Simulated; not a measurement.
# The band structure of ZnO

Zincite (ZnO) in the hexagonal space group P6₃mc; a = 3.249 Å and c = 5.206 Å. These bands were taken from an r²SCAN calculation with spin–orbit coupling by the program (a plane-wave cutoff of 500 eV and 9 × 9 × 6 k-points). Dots are the computed points. Zero is the top of the valence band.

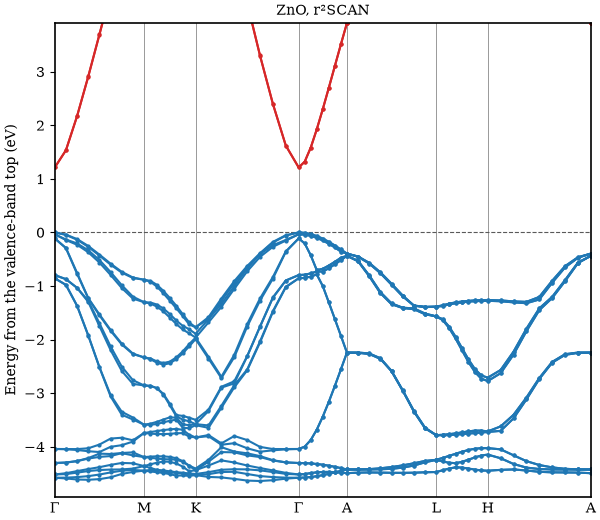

Both band edges lie at Γ on this path. The smallest gap on the path, 1.21 eV, is a vertical one to within 0.01 eV.

What the underlying runs cost (r2SCAN, spin-orbit, ZnO, 4 atoms, k-mesh 9×9×6, cutoff 500 eV), all on 4 threads of Arm Neoverse V2, shared host:

| run | dense mesh | wall time |
| --- | --- | --- |
| SCF | – | 19 s |
| SCF, dense-mesh levels and bands, from a saved state | 18×18×8 | 64 s |
